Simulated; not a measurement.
# The substitutional impurity S_P in BP (F-43m) at charge −1, part 2 of 2

One charge state (−1) of a substitutional impurity in BP (F-43m), run in a cell of 54 host atoms with 1 P taken out and 1 S put in.

Plane-wave PAW DFT, r2SCAN; relaxation and single points of a defect supercell at fixed charge in a uniform background.

So far: The starting structure; Geometry, r2SCAN.

### 2. Geometry, r2SCAN (continued)

Level of this step: plane-wave PAW DFT, r2SCAN; relaxation of all atoms of a defect supercell at fixed charge in a uniform background; PAW set soft_1.

Step by step:

| step | energy less that of the first step (eV) | largest force component (eV/Å) |
| --- | --- | --- |
| 1 | 0.0000 | 1.6302 |
| 2 | -1.1275 | 0.7995 |
| 3 | -1.0162 | 0.9542 |
| 4 | -1.4478 | 0.2812 |
| 5 | -1.4642 | 0.0431 |
| 6 | -1.4657 | 0.0432 |
| 7 | -1.4675 | 0.1266 |
| 8 | -1.4713 | 0.1386 |
| 9 | -1.4744 | 0.0484 |
| 10 | -1.4751 | 0.0424 |
| 11 | -1.4748 | 0.0363 |
| 12 | -1.4754 | 0.0040 |

Relaxation steps 3, 11 were tried and not accepted.

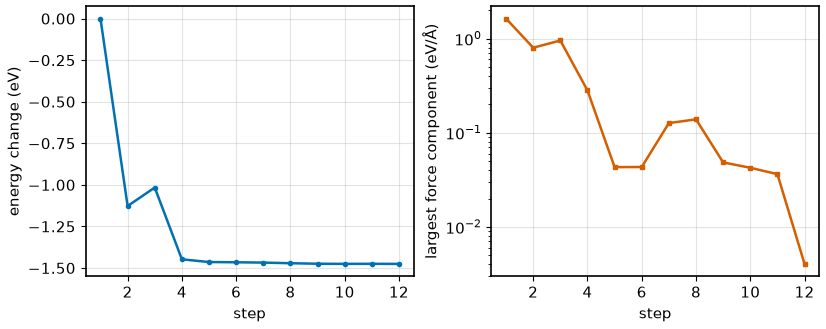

Energy and largest force along the relaxation.

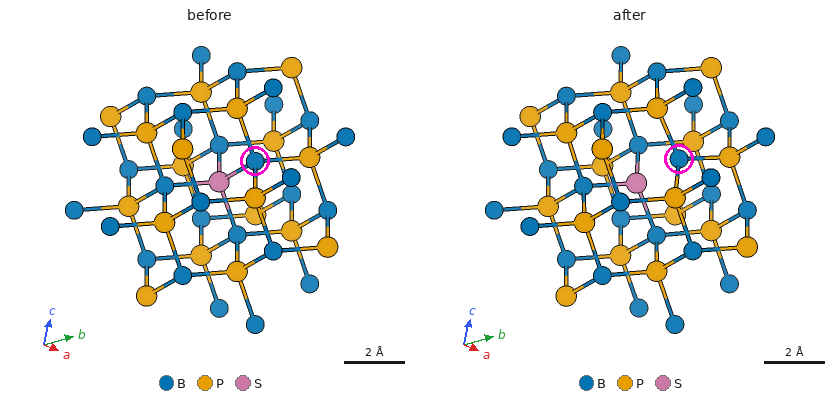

Before and after: the atoms that start within 5 Å of the centre. B35, which moves most, is ringed if it is among them.

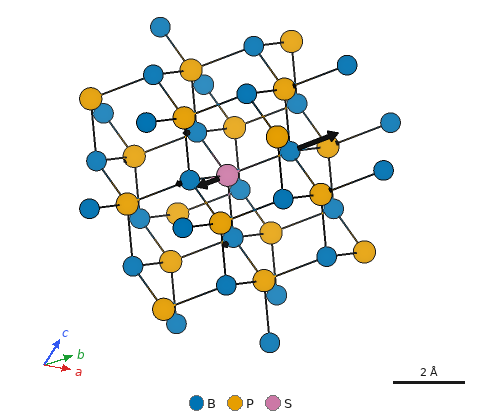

Displacements in the relaxation from the typed sites near the centre, exaggerated, the mean shift taken out; the longest in the cell stands for 0.23 Å.

The atoms that moved most (Å, from the sites as typed, ahead of the random displacement, the mean shift of all atoms taken out):

| atom | dx | dy | dz | length |
| --- | --- | --- | --- | --- |
| B35 | 0.132 | 0.132 | 0.132 | 0.228 |
| S10 | -0.073 | -0.074 | -0.074 | 0.128 |
| B17 | -0.009 | -0.026 | -0.026 | 0.038 |
| B29 | -0.026 | -0.010 | -0.025 | 0.037 |
| B33 | -0.026 | -0.025 | -0.010 | 0.037 |
| P12 | 0.010 | 0.010 | 0.011 | 0.018 |
| P16 | 0.010 | 0.012 | 0.010 | 0.018 |
| P28 | 0.011 | 0.010 | 0.010 | 0.018 |

The largest force component ends at 0.0040 eV/Å, within the tolerance of 0.02 eV/Å. The energy fell by 1.48 eV, counted from the randomly displaced start.

Neighbours of S10 at the end:

| atom | distance (Å) |
| --- | --- |
| B29 | 1.948 |
| B33 | 1.948 |
| B17 | 1.948 |
| B35 | 2.320 |
| P4 | 3.113 |
| P8 | 3.113 |
| P46 | 3.114 |
| P48 | 3.202 |
| P52 | 3.202 |
| P6 | 3.202 |
| P14 | 3.203 |
| P22 | 3.203 |
| P26 | 3.203 |

### 3. Levels and charges at this geometry

This run also reports how far each state near the gap is spread, and the spin density at the nuclei.

qm1_M2.point/input.yaml

```yaml
crystal:
  checkpoint: "../qm1_M2.relax.run"
  host: checkpoint
total_charge: -1
basis:
  ecutwfc: 500
  xc_grid: 2
hamiltonian:
  xc: r2scan
  pseudopotentials: { kind: paw, paw: { folder: soft_1 } }
kpoints:
  mp_grid: { grid: [2, 2, 2], shift: [0.5, 0.5, 0.5] }
magnetization:
  spin_polarized: true
  initial_magnetization: 2
  spin_locking: { lock_magnetization: hard }
scf:
  occupations: { method: fixed }
  max_iter: 100
output:
  forces: true
  eigenvalues: true
  charged_corrections:
    epsilon: 9.31
    static_epsilon: 9.42
    defect_position: [0.25, 0.583333, 0.583333]
  eigenstates: { localisation: true }
  populations: true
  efg: {}
  band_densities: [{ bands: [v1, v1] }, { bands: [c1, c1] }]
  write_density: true
  write_potential: true
  volumetric_format: npy
checkpoint:
  read: "../qm1_M2.relax.run"
  write: "../qm1_M2.point.run"
  compress: false
  write_wavefunctions: false
  write_every: 100000
```

On the command line:

```sh
> dft run input.yaml --threads 4 --pin off --max-ram 7536MiB --backend cpu --events-out ev --progress --plain --runs-dir out
```

Numbers of over 12 decimals in the logs are rounded to 6 here.

Output:

```text
[...]
Warning: at least one further symmetry operation maps every atom of the structure, as the run holds it, onto an atom to within 3.61e-5 (fractional), and is not used: no operation is sought that the atoms, as the run holds them, miss by more than 2.00e-5, [...]
[...]
crystal.checkpoint: the structure is that of <dir>, a `relax` run, at its step 12: its result, under r2scan at a charge of -1 e; 54 atoms read, 0 with a starting moment; crystal.structure_sha256 for this input is
[...]
Crystal: 54 atoms, lattice volume = 630.129 Å³
Basis set: ecut = 500 eV, 16049 PW (Γ), exchange–correlation on 144×144×144 points (8 copies of the dense FFT grid, shifted against one another)
Bands: 164, of which v1, the nominal top of the filled ones, is band 109 counted from 1 (108 counted from 0)
Symmetry: 1 space group operations
[...]
k-points: 4 of 8 (time reversal used)
[...]
Stability of the state it starts from, as read at its close in the collinear treatment: not read, because the mixer in use, unlike msr1, does not test its closes by its own steps (another_mixer); its run was given moments
Starting moments: Σ|m| = 2 μB on 54 of 54 sites; this step starts from the density that it was given
[...]
SCF iter   1: F=—  HF=-24883.900150 eV  |F-HF|=—  |Δ(HF+E_count)|=         —  Δρ=4.40e-7 (↑4.21e-7 ↓4.40e-7)  dr2=4.30e-9  dr2_τ=2.47e-11  dr2_m=1.33e-11  M=2.000 μB ∫|m|=2.044 μB  β_m=1.20  ethr=6.28e-12  ⟨swp⟩=3.4  Hψ=3102  notcnv=0
[...]
SCF iter   2: F=-24883.900150 eV  HF=-24883.900150 eV  |F-HF|=1.06e-9  |Δ(HF+E_count)|=  8.11e-10  Δρ=3.31e-7 (↑3.26e-7 ↓3.31e-7)  dr2=2.42e-9  dr2_τ=1.42e-11  dr2_m=1.84e-12  M=2.000 μB ∫|m|=2.044 μB  ethr=1.97e-12  ⟨swp⟩=7.9  Hψ=5879  notcnv=0
SCF 1 converged in 2 iterations: F = -24883.900150 eV  dr2 = 2.42e-9
[...]
this state was not tested for a lower state beside it, because the mixer in use, unlike msr1, does not test its closes by its own steps (another_mixer; see scf.mixing.algorithm and scf.lower_state_search)
SCF converged after 2 iterations
Magnetization: 2.0000 μB (110.0000 up, 108.0000 down)
Absolute magnetization: 2.0469 μB (∫|ρ↑−ρ↓|, with the PAW one-centre terms)
[...]
Per-site moments (μB) at R_I (Å): [(0.00663425, 0.808926), (0.00546147, 0.810348), (0.00883347, 0.808571), [... 51 left out ...]
Free energy (F): -24883.900150 eV
[...]
Internal energy: -24883.900150 eV  (E = F + TS)
E sigma→0 (E₀):  -24883.900150 eV
Fermi energy:    10.982551 (↑ 11.049638, ↓ 8.924536) eV
[...]
--- Forces (eV/Å), atoms counted from 1 ---
  atom   1  B      0.00164226     0.00143745     0.00132852
  atom   2  P      0.00017492    -0.00100736    -0.00078106
  [... 7 atoms left out ...]
  atom  10  S      0.00027309     0.00298124     0.00387805
  [... 3 atoms left out ...]
  atom  14  P      0.00028552     0.00011188    -0.00071702
  [... 2 atoms left out ...]
  atom  17  B      0.00116200     0.00376798     0.00365868
  [... 4 atoms left out ...]
  atom  22  P     -0.00092275    -0.00186719     0.00229924
  [... 3 atoms left out ...]
  atom  26  P     -0.00029169     0.00205639    -0.00184357
  [... 2 atoms left out ...]
  atom  29  B      0.00183268     0.00285777    -0.00121404
  [... 3 atoms left out ...]
  atom  33  B      0.00216770    -0.00134023     0.00293047
  [... 1 atom left out ...]
  atom  35  B     -0.00168035    -0.00208883    -0.00161486
  [... 12 atoms left out ...]
  atom  48  P     -0.00114406    -0.00354764    -0.00168950
  [... 3 atoms left out ...]
  atom  52  P     -0.00096437    -0.00198197    -0.00288094
  [... 2 atoms left out ...]
  max |Σ_I F_I| component: 5.97e-3 eV/Å
--- PAW observables at the nuclei: V_zz in 10²¹ V/m², potentials from the cell's mean, atoms counted from 1 ---
  [... 18 lines on atoms farther from the defect left out ...]
  atom  10  S  V_zz =    -8.711668   η = 0.0001   by run symmetry: allowed
            electrostatic potential = -1633.261059 V   contact ρ = 19869.207516 e/Å³   contact ρ_s (e/Å³): all electrons +4.588344, valence +4.491902
  [... 6 lines on atoms farther from the defect left out ...]
  atom  14  P  V_zz =    +0.613128   η = 0.4649   by run symmetry: allowed
[...]
atom  17  B  V_zz =    +1.070975   η = 0.1342   by run symmetry: allowed
[...]
atom  22  P  V_zz =    +0.613016   η = 0.4598   by run symmetry: allowed
[...]
atom  26  P  V_zz =    +0.613319   η = 0.4606   by run symmetry: allowed
[...]
atom  29  B  V_zz =    +1.068856   η = 0.1340   by run symmetry: allowed
[...]
atom  33  B  V_zz =    +1.068993   η = 0.1341   by run symmetry: allowed
[...]
atom  35  B  V_zz =    +0.811970   η = 0.0003   by run symmetry: allowed
[...]
atom  48  P  V_zz =    +0.612637   η = 0.4654   by run symmetry: allowed
[...]
atom  52  P  V_zz =    +0.612276   η = 0.4649   by run symmetry: allowed
[...]
--- Charged-cell corrections in eV (Makov–Payne, q = -1.000 e, ε = 9.310 of the electrons, 9.420 with the ions) ---
[...]
E_corr1          = +0.260537  (monopole, q²α_M/2εL)
  F Makov-Payne    = n/a  (the rows are of the electrons' constant alone; dft place-levels tells what screens the charge)
[...]
--- Band table (eV; the first three rows and the last of 8) ---
[...]
[... further k-points left out ...]
--- Löwdin populations: 54 sites ---
  site symbol       q [e]    m [muB]
     0      B      3.6522     0.0186
     1      P      4.3145     0.0161
  [... 7 atoms left out ...]
     9      S      5.4296     0.1455
  [... 3 atoms left out ...]
    13      P      4.3167     0.0183
  [... 2 atoms left out ...]
    16      B      3.5875     0.0499
  [... 4 atoms left out ...]
    21      P      4.3167     0.0183
  [... 3 atoms left out ...]
    25      P      4.3167     0.0183
  [... 2 atoms left out ...]
    28      B      3.5876     0.0498
  [... 3 atoms left out ...]
    32      B      3.5876     0.0498
  [... 1 atom left out ...]
    34      B      3.6714     0.4436
  [... 12 atoms left out ...]
    47      P      4.3168     0.0183
  [... 3 atoms left out ...]
    51      P      4.3168     0.0183
  [... 2 atoms left out ...]
  spilling = 0.009298 (of n_electrons = 218.000000)
--- Band densities, each state counted as filled ---
  window                                       electrons  max residual (eV)  cut levels
  bands: [v1, v1]                    1.000000 + 1.000000             1.2e-5           0
  bands: [c1, c1]                    1.000000 + 1.000000             1.6e-5           1
```

The job ended after 68 s (4 threads of Arm Neoverse V1, shared host; peak memory 3 GiB).

From eigenstates.tsv, first k-point; energies on the run's zero. The participation number counts the atoms that a state is spread over, of 54; bands count from 0.

| spin | band | energy (eV) | occupation | participation | largest share on | share |
| --- | --- | --- | --- | --- | --- | --- |
| down | 102 | 7.667 | 1.00 | 46.7 | B5 | 0.03 |
| down | 103 | 7.984 | 1.00 | 51.6 | B3 | 0.02 |
| down | 104 | 7.984 | 1.00 | 51.6 | B45 | 0.02 |
| down | 105 | 8.218 | 1.00 | 53.5 | S10 | 0.03 |
| down | 106 | 8.924 | 1.00 | 52.0 | B21 | 0.02 |
| down | 107 | 8.925 | 1.00 | 52.0 | B9 | 0.02 |
| down | 108 | 10.938 | 0.00 | 49.3 | S10 | 0.04 |
| down | 109 | 11.026 | 0.00 | 53.3 | S10 | 0.03 |
| down | 110 | 11.026 | 0.00 | 53.3 | S10 | 0.03 |
| down | 111 | 11.200 | 0.00 | 40.3 | B35 | 0.07 |
| down | 112 | 11.389 | 0.00 | 50.5 | P52 | 0.03 |
| up | 104 | 7.950 | 1.00 | 51.7 | B3 | 0.02 |
| up | 105 | 8.160 | 1.00 | 53.6 | S10 | 0.02 |
| up | 106 | 8.892 | 1.00 | 51.9 | B25 | 0.02 |
| up | 107 | 8.893 | 1.00 | 51.9 | B9 | 0.02 |
| up | 108 | 10.686 | 1.00 | 22.8 | B35 | 0.16 |
| up | 109 | 10.898 | 1.00 | 32.9 | S10 | 0.09 |
| up | 110 | 10.963 | 0.00 | 52.8 | S10 | 0.03 |
| up | 111 | 10.963 | 0.00 | 52.8 | S10 | 0.03 |
| up | 112 | 11.328 | 0.00 | 49.9 | P52 | 0.03 |
| up | 113 | 11.328 | 0.00 | 50.0 | P22 | 0.03 |
| up | 114 | 11.425 | 0.00 | 50.4 | B35 | 0.03 |

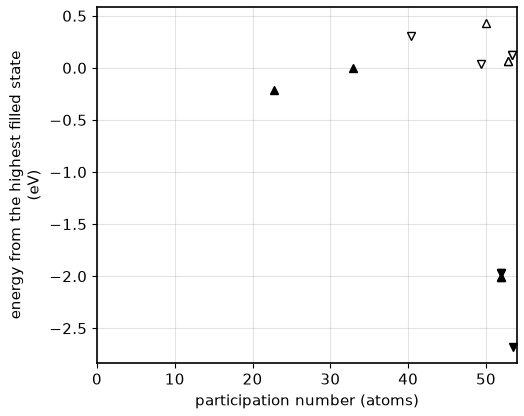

States next to the filling edge at the first k-point: energy against spread. Filled marks are occupied, open marks empty; triangles up and down are the spins.

Under r2SCAN at the first k-point of a 2×2×2 shifted mesh, the highest filled state is spin up, spread over 33 of 54 atoms, and the lowest empty one, 0.04 eV above it, is spin down, spread over 49 of 54 atoms.

Valence electrons by atom (Löwdin), nearest atoms first, with the excess over far atoms of the same element, which can also hold differences between inequivalent host sites (the log counts sites from 0):

| atom | distance from the centre (Å) | electrons | excess |
| --- | --- | --- | --- |
| S10 | 0.13 | 5.430 | - |
| B33 | 1.98 | 3.588 | -0.065 |
| B17 | 1.99 | 3.587 | -0.065 |
| B29 | 2.00 | 3.588 | -0.065 |
| B35 | 2.19 | 3.671 | 0.019 |
| P14 | 3.19 | 4.317 | 0.002 |
| P52 | 3.19 | 4.317 | 0.002 |
| P26 | 3.20 | 4.317 | 0.001 |

The largest moments in the atoms' spheres: B35 0.18, S10 0.08, B17 0.02, B33 0.02, B29 0.02, B53 0.02 μB.

Contact couplings A = (2/3) μ0 ge μB gN μN ρs / (2S h), for each element's most abundant magnetic isotope:

| atom | isotope | distance from the centre (Å) | contact spin density (e/Å³) | A (MHz) |
| --- | --- | --- | --- | --- |
| S10 | 33S | 0.13 | 4.59 | 116.8 |
| B35 | 11B | 2.19 | 0.819 | 87.0 |
| P36 | 31P | 5.55 | 0.306 | 41.0 |
| P46 | 31P | 3.22 | 0.277 | 37.2 |
| P8 | 31P | 3.21 | 0.276 | 37.1 |
| P4 | 31P | 3.22 | 0.276 | 37.1 |
| P54 | 31P | 4.53 | 0.233 | 31.3 |
| P24 | 31P | 4.54 | 0.233 | 31.2 |
| P32 | 31P | 4.52 | 0.233 | 31.2 |
| P30 | 31P | 5.55 | 0.221 | 29.7 |

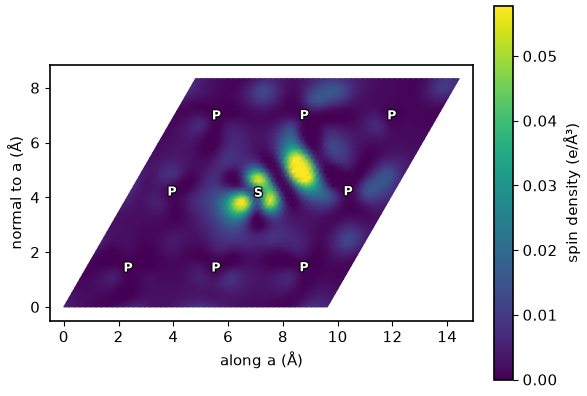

Spin density in the ac plane at fractional y = 0.583, through the centre, with atoms of P and S within 0.45 Å of it.

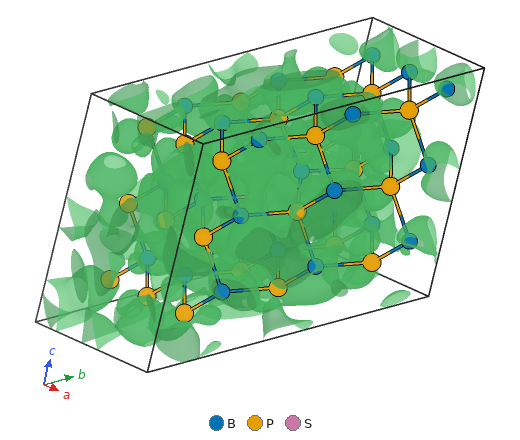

Surface of spin density = 0.0029 e/Å³, which holds about 70 % of the integral of its size.

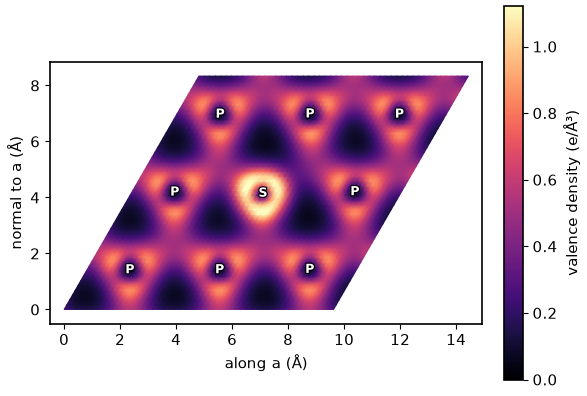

Valence density in the ac plane at fractional y = 0.583, through the centre, with atoms of P and S within 0.45 Å of it. It is the smooth field of the valence electrons, not physical close to the nuclei.

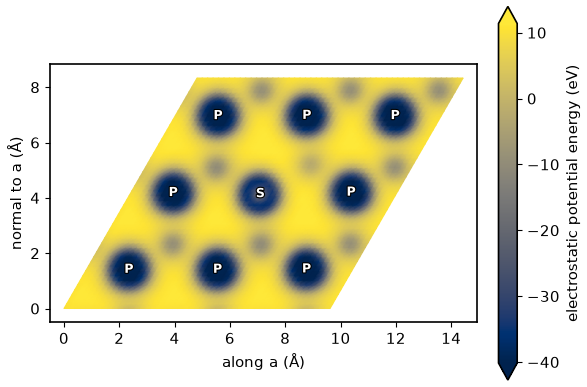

Electrostatic potential energy in the ac plane at fractional y = 0.583, through the centre, with atoms of P and S within 0.45 Å of it. With pseudopotentials it is smooth inside the atoms' cores, unlike the true potential.

From the caveats of place-levels on the r2SCAN run of this state at a 2×2×2 shifted mesh, each cut to its opening words:

- charge −1 (2 μB): its moments are held at its close (magnetization.spin_locking), by a field of 0.067 eV a Bohr magneton, and its energy and levels are of the state that this [...]
- charge −1 (2 μB): filled levels lie above empty ones at the fixed electron count
- charge −1 (2 μB): flagged: stability check not made

### 4. Outcome

| Item | Value |
| --- | --- |
| charge | −1 |
| total moment | 2.00 μB, locked in the input |
| energy over the lowest state of this charge, uncorrected | 0.46 eV |
| energy gained in the first finished relaxation of this state as set up | 1.48 eV, from the randomly displaced start |
| largest displacement from the ideal sites | 0.23 Å |
| neighbours of S10 | B 1.95, B 1.95, B 1.95, B 2.32, P 3.11, P 3.11, P 3.11 Å |
| move of S10 off its site | 0.13 Å |
| highest filled state at the first k-point | spin up, spread over 33 of 54 atoms |
| lowest empty state at the first k-point | 0.04 eV above it, spin down, spread over 49 of 54 atoms |

In words: At charge −1 the cell relaxes by 1.48 eV from its start (a figure that depends in part on that start) in its first finished relaxation; after the last one (r2SCAN) atoms stand up to 0.23 Å from the ideal sites; at the first k-point the highest filled state is spread over 33 of 54 atoms and the lowest empty one lies 0.04 eV above it. place-levels (r2SCAN) holds charge −1 at 0 μB (lowest) and 2 μB (0.50 eV over the lowest), and puts (0/−1) at 1.44 eV (with band filling) above the valence top, with a gap of 1.41 eV. Another run of this charge, with another spin or start, lies 0.46 eV lower under r2SCAN at a 2×2×2 shifted mesh, so this is not the ground state. The energy fell by 1.475 eV from the randomly displaced start; against the sites as typed, B35 ends farthest off, by 0.23 Å, once the mean shift is taken out. Under r2SCAN the spin or a carrier reads as spread out; as far as it is, those hyperfine couplings shrink as the cell grows and aren't those of a centre alone. Keep in mind: r2SCAN makes the gap too small and tends to spread out bound carriers.

[Logs are printed without paths, hosts, clocks, repeated set-up lines and the standing remarks that a program may print on its own settings, such as how far it seeks lower states.]

[Hosts, paths, dates, database ids (printed as entryN), source tags and the programs' standing remarks are cut or masked in the printed files.]

[A defect's name tells the site on which it was built; relaxed atoms can leave that site.]

[For some hosts the program warned that the k-mesh of the response run may be too coarse for force constants and the static dielectric constant; such warnings are not shown here.]
